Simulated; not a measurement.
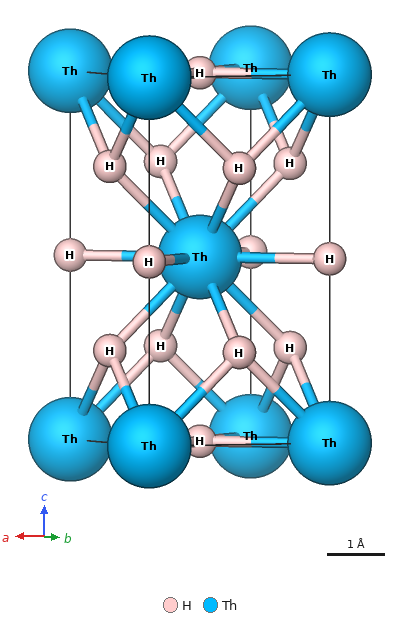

*The structure as given in the input (ball-and-stick view of the cell 2 times as large as that of the calculation, set on its symmetry axes, seen at an oblique angle).*

## Geometry relaxation, with input and output: ThH3

The run: geometry relaxation of ThH3 (4 atoms in the cell). Method and program: DFT LDA, scalar-relativistic, plane waves, PAW, no spin polarisation.

The structure derives from a Materials Project entry. It belongs to a series of runs on one base structure; here: volume × 1.040.

## The input
```yaml
crystal:
  lattice:
    - [-1.7524644123, 1.7524644123, 3.2842830233]
    - [1.7524644123, -1.7524644123, 3.2842830233]
    - [1.7524644123, 1.7524644123, -3.2842830233]
  atoms:
    - { symbol: H, position: [0.75, 0.25, 0.5] }
    - { symbol: H, position: [0.25, 0.75, 0.5] }
    - { symbol: H, position: [0.5, 0.5, 0.0] }
    - { symbol: Th, position: [0.0, 0.0, 0.0] }
basis:
  ecutwfc: 420
  ecutrho_ratio: 4
kpoints:
  mp_grid: { grid: [12, 12, 12] }
hamiltonian:
  xc: lda
scf:
  occupations: { method: gaussian, width: 0.05 }
output:
  forces: true
  stress: true
  eigenvalues: true
  write_density: true
  write_potential: true
  elf: true
  volumetric_format: npy
relax:
  f_tol: 0.01
  max_steps: 40
  cell: { stress_tol: 0.1, fix: [volume] }
```

Launched with:
```bash
dft run input.yaml --threads 4 --pin off --max-ram 4096MiB --backend cpu --events-out ev --progress --plain --runs-dir out
```

## Output
```
Engine: dft, x86_64-unknown-linux-gnu
Pseudopotentials: kind: paw
Pseudopotential: H, paw, valence charge 1, recommended cutoff 420 eV (normal), H.paw
Pseudopotential: Th, paw, valence charge 12, recommended cutoff 420 eV (normal), Th.paw
Functional definition: SPW92
  exchange = slater_x
  correlation = pw_c
Crystal: 4 atoms, lattice volume = 40.346 Å³
Basis set: ecut = 420 eV, 779 PW (Γ)
Bands: 12, of which v1, the nominal top of the filled ones, is band 8 counted from 1 (7 counted from 0)
Symmetry: 16 space group operations
Space group: I4/mmm (ITA 139), of the structure as read, at distance tolerance 3.4e-5 Å
k-points: 163 of 1728
Non-local potential: H, projectors of the file, l = 0: 2, l = 1: 1
Non-local potential: Th, projectors of the file, l = 0: 3, l = 1: 2, l = 2: 2, l = 3: 3
PAW form: soft (Blöchl's): semilocal exchange-correlation on the pseudo side does not see the compensation charge
PAW frozen core: Th, regenerated for the run's functional, and the local potential with it (the file was generated under x = pbe(κ = 0.804, μ = 0.2195149727645171), c = pbe(β = 0.06672455060314922))
PAW one-centre angular grid: H, 110 points (default); XC on 64 Gauss nodes
PAW one-centre angular grid: Th, 590 points (default); XC on 64 Gauss nodes
Initial density: superposition of atomic densities (neutral atoms: chi_scale 0, normalization atom), corrected by the library's trained network
Initial wavefunctions: pseudopotential atomic-orbital guess
Functional: x = slater, c = lda
SCF iter   1: F=—  HF=-12921.249522 eV  |F-HF|=—  |Δ(HF+E_count)|=         —  Δρ=1.35e-2  dr2=6.11e-2  ethr=1.77e-3  ⟨swp⟩=4.1  Hψ=9540  notcnv=0
preconditioner: auto → Kerker (q_TF=auto, 2.314 Å⁻¹)  [metal: Δε(μ)=0.042 eV  Ē_g=11.920 eV  σ=0.050 eV  W_gap=0.43  n_scr=10 (ndim 8)  ℏωp=21.1 eV  f_vac=0.000  D(μ)=1.14/eV (n_scr^D=10)]
SCF iter   2: F=—  HF=-12921.233650 eV  |F-HF|=—  |Δ(HF+E_count)|=   1.59e-2  Δρ=6.75e-3  dr2=1.60e-2  ethr=4.07e-4  ⟨swp⟩=2.0  Hψ=3909  notcnv=0  defer=53
SCF iter   3: F=—  HF=-12921.228452 eV  |F-HF|=—  |Δ(HF+E_count)|=   5.20e-3  Δρ=7.73e-4  dr2=1.97e-4  ethr=1.07e-4  ⟨swp⟩=2.0  Hψ=3103  notcnv=0  defer=53
SCF iter   4: F=—  HF=-12921.228428 eV  |F-HF|=—  |Δ(HF+E_count)|=   2.37e-5  Δρ=1.32e-4  dr2=6.74e-6  ethr=1.31e-6  ⟨swp⟩=2.3  Hψ=3131  notcnv=0  defer=53
SCF iter   5: F=—  HF=-12921.228428 eV  |F-HF|=—  |Δ(HF+E_count)|=   4.52e-7  Δρ=2.08e-5  dr2=1.33e-7  ethr=4.49e-8  ⟨swp⟩=2.7  Hψ=2990  notcnv=0  defer=53
SCF iter   6: F=-12921.228428 eV  HF=-12921.228428 eV  |F-HF|=1.20e-10  |Δ(HF+E_count)|=   2.24e-9  Δρ=3.90e-6  dr2=5.51e-9  ethr=6.67e-10  ⟨swp⟩=10.2  Hψ=13094  notcnv=0
SCF 1 converged in 6 iterations: F = -12921.228428 eV  dr2 = 5.51e-9
  greatest PAW one-centre occupation: 0.980 electrons in one spin orbital (limit 2), on the Th atom at site 3 (counted from 0), in its partial waves of l = 0
relax step   1: F+E_penalty+E_count = -12921.22842777 eV  Δ(F+E_penalty+E_count) = +0.000e0 eV  max|allowed force component| = 4.879e-19 eV/Å  Δτ_max = 0.0000 Å  P = -4.134 GPa  Ω = 40.346 Å³  fix = [volume]  reactions: volume -4.134 GPa  (6 SCF iters, dr2 threshold 1.00e-7 eV, accepted)
Initial density: handed on by an earlier stage of this run
Initial wavefunctions: those handed on with the density
iter 1 solved again at ethr=3.36e-7 eV; its pass at ethr=3.10e-3 eV (dr2=5.04e-5 eV) is discarded
SCF iter   1: F=—  HF=-12921.228453 eV  |F-HF|=—  |Δ(HF+E_count)|=         —  Δρ=3.27e-4  dr2=5.47e-5  ethr=3.36e-7  ⟨swp⟩=2.7  Hψ=16533  notcnv=0
preconditioner: auto → Kerker (q_TF=auto, 2.314 Å⁻¹)  [metal: Δε(μ)=0.028 eV  Ē_g=11.999 eV  σ=0.050 eV  W_gap=0.30  n_scr=10 (ndim 8)  ℏωp=21.1 eV  f_vac=0.000  D(μ)=1.15/eV (n_scr^D=10)]
SCF iter   2: F=—  HF=-12921.228441 eV  |F-HF|=—  |Δ(HF+E_count)|=   1.22e-5  Δρ=1.79e-4  dr2=1.84e-5  ethr=3.36e-7  ⟨swp⟩=1.1  Hψ=2013  notcnv=0
SCF iter   3: F=—  HF=-12921.228433 eV  |F-HF|=—  |Δ(HF+E_count)|=   7.92e-6  Δρ=2.68e-5  dr2=4.53e-7  ethr=1.22e-7  ⟨swp⟩=2.1  Hψ=2455  notcnv=0
SCF iter   4: F=-12921.228433 eV  HF=-12921.228433 eV  |F-HF|=3.51e-9  |Δ(HF+E_count)|=   1.83e-7  Δρ=7.92e-6  dr2=1.47e-8  ethr=3.03e-10  ⟨swp⟩=9.6  Hψ=12828  notcnv=0
SCF 2 converged in 4 iterations: F = -12921.228433 eV  dr2 = 1.47e-8
relax step   2: F+E_penalty+E_count = -12921.22843259 eV  Δ(F+E_penalty+E_count) = -4.823e-6 eV  max|allowed force component| = 1.084e-19 eV/Å  Δτ_max = 0.0000 Å  P = -4.110 GPa  Ω = 40.346 Å³  energy of the carried Pulay correction = -5.119e-7 eV  fix = [volume]  reactions: volume -4.110 GPa  (4 SCF iters, dr2 threshold 4.55e-8 eV, accepted)
iter 1 solved again at ethr=8.01e-8 eV; its pass at ethr=3.10e-3 eV (dr2=1.20e-5 eV) is discarded
SCF iter   1: F=—  HF=-12921.228463 eV  |F-HF|=—  |Δ(HF+E_count)|=         —  Δρ=1.63e-4  dr2=1.31e-5  ethr=8.01e-8  ⟨swp⟩=2.7  Hψ=16002  notcnv=0
preconditioner: auto → Kerker (q_TF=auto, 2.314 Å⁻¹)  [metal: Δε(μ)=0.023 eV  Ē_g=11.999 eV  σ=0.050 eV  W_gap=0.25  n_scr=10 (ndim 8)  ℏωp=21.1 eV  f_vac=0.000  D(μ)=1.24/eV (n_scr^D=10)]
SCF iter   2: F=—  HF=-12921.228460 eV  |F-HF|=—  |Δ(HF+E_count)|=   2.93e-6  Δρ=8.82e-5  dr2=4.30e-6  ethr=8.01e-8  ⟨swp⟩=1.3  Hψ=2087  notcnv=0
SCF iter   3: F=—  HF=-12921.228458 eV  |F-HF|=—  |Δ(HF+E_count)|=   1.60e-6  Δρ=1.28e-5  dr2=1.03e-7  ethr=2.87e-8  ⟨swp⟩=2.2  Hψ=2455  notcnv=0
SCF iter   4: F=-12921.228458 eV  HF=-12921.228458 eV  |F-HF|=6.15e-10  |Δ(HF+E_count)|=   4.38e-8  Δρ=3.78e-6  dr2=3.23e-9  ethr=2.58e-10  ⟨swp⟩=8.3  Hψ=10579  notcnv=0
SCF 3 converged in 4 iterations: F = -12921.228458 eV  dr2 = 3.23e-9
relax step   3: F+E_penalty+E_count = -12921.22845814 eV  Δ(F+E_penalty+E_count) = -2.555e-5 eV  max|allowed force component| = 2.168e-19 eV/Å  Δτ_max = 0.0000 Å  P = -4.122 GPa  Ω = 40.346 Å³  energy of the carried Pulay correction = -2.664e-7 eV  fix = [volume]  reactions: volume -4.122 GPa  (4 SCF iters, dr2 threshold 3.87e-8 eV, accepted)
Initial wavefunctions: pseudopotential atomic-orbital guess (no wavefunctions were taken with the density)
iter 1 solved again at ethr=2.96e-8 eV; its pass at ethr=3.10e-3 eV (dr2=4.43e-6 eV) is discarded
SCF iter   1: F=—  HF=-12921.228453 eV  |F-HF|=—  |Δ(HF+E_count)|=         —  Δρ=4.90e-6  dr2=3.62e-9  ethr=2.96e-8  ⟨swp⟩=3.9  Hψ=16698  notcnv=0
preconditioner: auto → Kerker (q_TF=auto, 2.314 Å⁻¹)  [metal: Δε(μ)=0.023 eV  Ē_g=11.999 eV  σ=0.050 eV  W_gap=0.25  n_scr=10 (ndim 8)  ℏωp=21.1 eV  f_vac=0.000  D(μ)=1.22/eV (n_scr^D=10)]
SCF iter   2: F=—  HF=-12921.228453 eV  |F-HF|=—  |Δ(HF+E_count)|=   1.03e-7  Δρ=2.70e-6  dr2=1.11e-9  ethr=2.41e-11  ⟨swp⟩=2.9  Hψ=3693  notcnv=0
SCF iter   3: F=-12921.228453 eV  HF=-12921.228453 eV  |F-HF|=1.27e-11  |Δ(HF+E_count)|=  3.27e-10  Δρ=2.36e-7  dr2=1.52e-11  ethr=1.07e-12  ⟨swp⟩=6.3  Hψ=11174  notcnv=0
SCF 4 converged in 3 iterations: F = -12921.228453 eV  dr2 = 1.52e-11
relax step   4: F+E_penalty+E_count = -12921.22845333 eV  Δ(F+E_penalty+E_count) = +4.814e-6 eV  max|allowed force component| = 1.355e-19 eV/Å  Δτ_max = 0.0000 Å  P = -4.122 GPa  Ω = 40.346 Å³  fix = [volume]  reactions: volume -4.122 GPa  stress off target by 2.44e-3 GPa on what of the cell is left free  SCF on the basis re-selected at this cell (its energy is not comparable with the rows above)  (3 SCF iters)
```

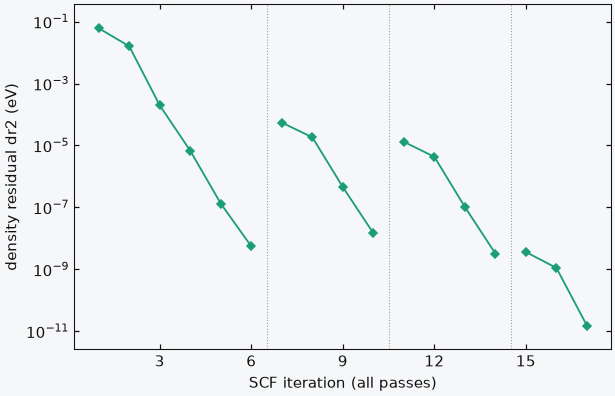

*Convergence of the self-consistent field: density residual dr2 against the SCF iteration. The dotted lines part the SCF passes of the relaxation: geometry steps, rejected trials and re-solves on a re-selected basis.*

The passes take 6, 4, 4 and 3 iterations.

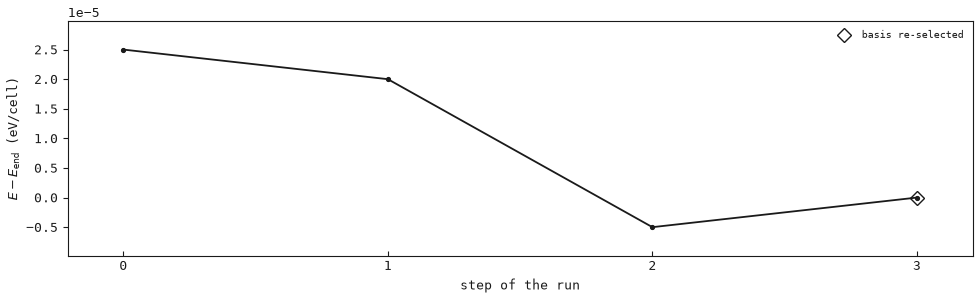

*Progress of the relaxation, step by step (the first geometry is step 0 here and step 1 in the log).*

After 2 geometry steps the energy has fallen by next to nothing (0.0 meV per cell of the calculation). All forces vanish by symmetry, so only the cell relaxes. Pressure: −4.13 GPa at the start and −4.12 GPa at the end. The atoms keep their places relative to the cell (all moves are under 0.005 Å). The space group stays I4/mmm (No. 139). A last SCF at the same geometry on a re-selected plane-wave basis shifts the energy by +0.0 meV per cell of the calculation. (Atoms are counted from 1 in the order of the input.)

```
basis re-selected at this cell: Δ(F+E_penalty+E_count) = +4.814e-6 eV, ΔP = -0.000 GPa vs the last step (what re-selecting the basis moved, of the pressure what is left beyond the Pulay correction that the steps carried, after the strain that the cell walked since its last selection, with what the two solves' SCF thresholds leave and, on support functions, any second-order correction that the steps lacked; it is no measure of the basis error at this ecutwfc). This SCF's stress stands 2.44e-3 GPa from its target on what of the cell is left free (relax.cell.stress_tol is 1.00e-1 GPa) and its largest allowed force component is 1.36e-19 eV/Å (relax.f_tol is 1.00e-2 eV/Å): within both
SCF converged after 3 iterations
Free energy (F): -12921.228453 eV
Harris-Foulkes:  -12921.228453 eV  (|F-HF|=1.27e-11)
Internal energy: -12921.226923 eV  (E = F + TS)
E sigma→0 (E₀):  -12921.227688 eV
Entropy (-TS):   -0.001530 eV (-0.383 meV/atom)
Fermi energy:    13.482753 eV
--- Per-component energies (eV) ---
  E_band       = -16.293445
  E_kinetic    = 267.152910
  E_local      = -352.241168  (includes V_loc(G=0)·N_el)
  E_nonlocal   = 165.565535
  E_hartree    = 84.546428
  E_xc         = -414.076632
  E_vxc        = -215.192416  (∫ρ·V_xc dr)
  E_paw        = -11691.541584  (= ΣΔE_a)
  E_vpaw       = -50.667773  (= ΣTr[D̂ρ^β])
  E_aug_tail   = -0.003411  (compensation charges beyond the density's cutoff)
  E_ewald      = -980.869879
  E_core_change = 0.240879  (= ΣΔE_core)
  E_smearing   = -0.001530  (= −TS)
  E_closure    = 0.000000  (closes the sum)
  Σ components = -12921.228453   (vs F -12921.228453, Δ=0.00e0)
--- Forces (eV/Å), atoms counted from 1 ---
  atom   1  H     -0.00000000     0.00000000     0.00000000
  atom   2  H      0.00000000     0.00000000     0.00000000
  atom   3  H     -0.00000000     0.00000000    -0.00000000
  atom   4  Th     0.00000000     0.00000000     0.00000000
  max |Σ_I F_I| component: 3.25e-19 eV/Å
--- Stress (GPa, compression-positive) ---
       -4.122886       0.000000       0.000000
        0.000000      -4.122886       0.000000
        0.000000      -0.000000      -4.119219
  P = ⅓ Tr σ = -4.1217 GPa (-41.217 kbar)
--- Band table (eV; the first three rows and the last of 163) ---
  k-point 0: bands = ["-26.6006", "-4.1314", "-3.6621", "-3.6621", "4.2292", "10.1456", "10.5178", "12.2005", "13.9991", "14.6656", "14.6656", "14.9021"]
  k-point 1: bands = ["-26.5852", "-4.1359", "-3.8517", "-3.7603", "4.6144", "9.7826", "10.6096", "12.4746", "13.6244", "14.5620", "14.9624", "14.9720"]
  k-point 2: bands = ["-26.5431", "-4.2889", "-4.1494", "-4.0174", "5.5828", "9.0153", "10.6124", "13.2063", "13.2455", "13.9324", "15.1608", "15.3607"]
  k-point 162: bands = ["-26.5404", "-5.4056", "-3.8454", "-3.8454", "6.8717", "8.4377", "9.6383", "14.9645", "15.1186", "15.1186", "15.2483", "15.2483"]
--- Relaxed structure (3 steps of the walk, 3 accepted, 1 SCFs on fresh bases) ---
  F+E_penalty+E_count = -12921.22845333 eV   max|allowed force component| = 1.355e-19 eV/Å   (the final SCF, on the basis selected at the relaxed cell)
  cell:  # Å, volume = 40.3459 Å³
    - [-1.7514235291566, 1.7514235291566, 3.2881879276427814]
    - [1.7514235291566, -1.7514235291566, 3.2881879276427814]
    - [1.7514235291566, 1.7514235291566, -3.2881879276427814]
  atoms:
    - { symbol: H, position: [0.7499999999999998, 0.24999999999999997, 0.49999999999999994] }
    - { symbol: H, position: [0.24999999999999997, 0.7499999999999998, 0.49999999999999994] }
    - { symbol: H, position: [0.4999999999999999, 0.4999999999999999, -4.4642285466619e-34] }
    - { symbol: Th, position: [-1.8436314805126274e-35, 1.9897988406957118e-35, 3.669092538409382e-36] }
```

## Trajectory as extended XYZ (Å, eV, eV/Å), 4 frames, from step=1 to step=4
```
4
Lattice="-1.7525 1.7525 3.2843 1.7525 -1.7525 3.2843 1.7525 1.7525 -3.2843" Properties=species:S:1:pos:R:3:forces:R:3 step=1 energy=-12921.22843 pressure_GPa=-4.13
H     0.0000    1.7525    1.6421    0.0000   0.0000   0.0000
H     1.7525    0.0000    1.6421    0.0000   0.0000   0.0000
H     0.0000    0.0000    3.2843    0.0000   0.0000   0.0000
Th    0.0000    0.0000    0.0000    0.0000   0.0000   0.0000
4
Lattice="-1.7505 1.7505 3.2918 1.7505 -1.7505 3.2918 1.7505 1.7505 -3.2918" Properties=species:S:1:pos:R:3:forces:R:3 step=2 energy=-12921.22843 pressure_GPa=-4.11
H     0.0000    1.7505    1.6459    0.0000   0.0000   0.0000
H     1.7505    0.0000    1.6459    0.0000   0.0000   0.0000
H     0.0000    0.0000    3.2918    0.0000   0.0000   0.0000
Th    0.0000    0.0000    0.0000    0.0000   0.0000   0.0000
4
Lattice="-1.7514 1.7514 3.2882 1.7514 -1.7514 3.2882 1.7514 1.7514 -3.2882" Properties=species:S:1:pos:R:3:forces:R:3 step=3 energy=-12921.22846 pressure_GPa=-4.12
H     0.0000    1.7514    1.6441    0.0000   0.0000   0.0000
H     1.7514    0.0000    1.6441    0.0000   0.0000   0.0000
H     0.0000    0.0000    3.2882    0.0000   0.0000   0.0000
Th    0.0000    0.0000    0.0000    0.0000   0.0000   0.0000
4
Lattice="-1.7514 1.7514 3.2882 1.7514 -1.7514 3.2882 1.7514 1.7514 -3.2882" Properties=species:S:1:pos:R:3:forces:R:3 step=4 energy=-12921.22845 pressure_GPa=-4.12
H     0.0000    1.7514    1.6441    0.0000   0.0000   0.0000
H     1.7514    0.0000    1.6441    0.0000   0.0000   0.0000
H     0.0000    0.0000    3.2882    0.0000   0.0000   0.0000
Th    0.0000    0.0000    0.0000    0.0000   0.0000   0.0000
```

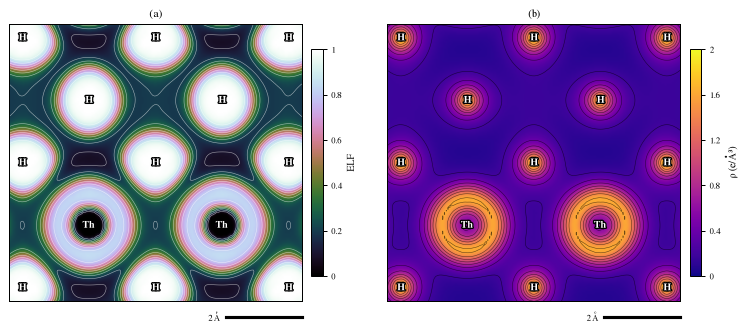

*(a) electron localisation function; (b) valence charge density (pseudo) on the (100) plane of the conventional cell.*

The plane passes through H and Th nuclei. Th–H (2.40 Å): ρ at the midpoint is about 0.46 e/Å³, with its minimum of 0.27 e/Å³ about 1.5 Å from Th; the ELF climbs to about 1 towards the hydrogen, as it does in any bond to H. Away from the nuclei the density in this plane falls to 0.08 e/Å³ at its lowest. The strong features right at Th lie inside the PAW spheres (semicore, d or f shells) and say nothing about bonding. In a PAW calculation such maps are meaningful between the atoms, not at the nuclei.

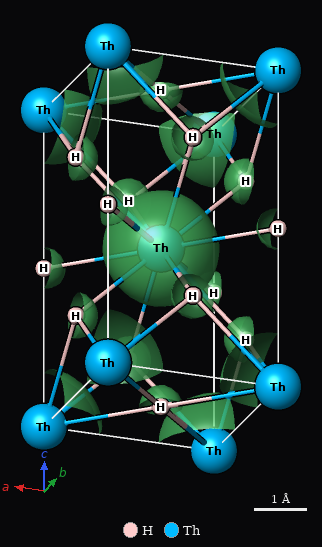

*Isosurface of the valence pseudo-density at 0.6 e/Å³ (green), seen at an oblique angle. Sticks mark near contacts. The outline is the cell set on symmetry axes.*

At this value the density breaks into separate islands; it holds about 50 % of the electrons treated as valence (semicore included). It is pinched off along the Th–H (2.40 Å) and Th–H (2.48 Å) contacts. On the grid the lowest density along these lines, outside the cores, is 0.27 e/Å³ (Th–H, 2.40 Å) and 0.24 e/Å³ (Th–H, 2.48 Å).

## Summary

| quantity | value |
| --- | --- |
| outcome | converged |
| space group (tolerance 0.01 Å) | I4/mmm (139) |
| electrons treated | 15 |
| free energy | −12921.2285 eV |
| Fermi energy | 13.483 eV |
| gap on the k-point mesh | none (metallic) |
| pressure | −4.12 GPa |
| final volume | 40.35 Å³ |
| largest force (length of the vector) at the end | under 0.001 eV/Å |
| final cell | a = 4.117 Å, b = 4.117 Å, c = 4.117 Å, α = 129.64°, β = 129.64°, γ = 73.98° |
| hardware | 4 threads of an x86-64 CPU, shared host |
| wall time | 9.5 s (CPU time 33 s) |
| peak memory | 0.47 GiB |

## Remarks

Spin–orbit coupling is left out, which matters for Th.
